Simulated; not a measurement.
# EuIn₂Au: which moments are parallel?

EuIn₂Au, monoclinic, space group P2₁/m (No. 11). Collinear spins, LDA+U. Red arrows stand for moments up, blue ones for moments down; the arrows' direction in space is only a way to draw them. Other atoms are drawn small. Thin lines mark a cell that repeats in the calculation.

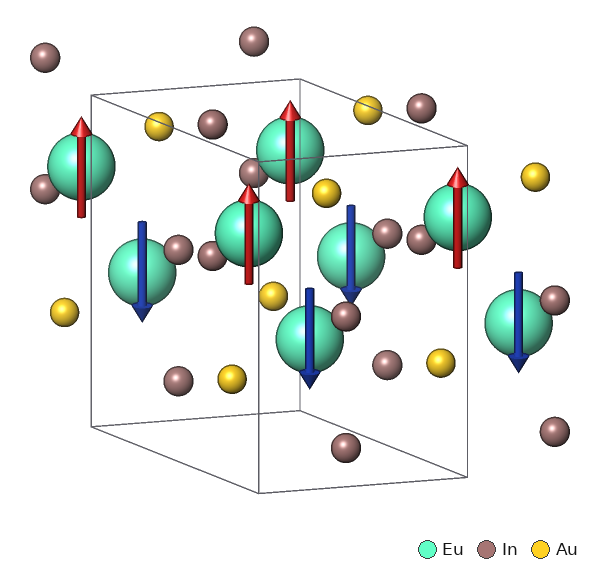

The Eu atoms carry 6.89 μB each, as the program attributes them to the atoms. Counted once each, as many moments point up as down, so the order is antiferromagnetic; the picture shows some atoms more than once. Seen from any one Eu atom, both Eu at 4.15 Å are antiparallel; both Eu at 4.69 Å are parallel; all four Eu at 5.87 Å are antiparallel. One run doesn't tell whether another order has a lower energy.

Cost of the run (SCF, LDA+U, spin-polarised, EuIn2Au, 8 atoms, k-mesh 8×6×6, cutoff 420 eV): 2.1 min of wall time on 4 threads of Arm Neoverse V2, shared host.
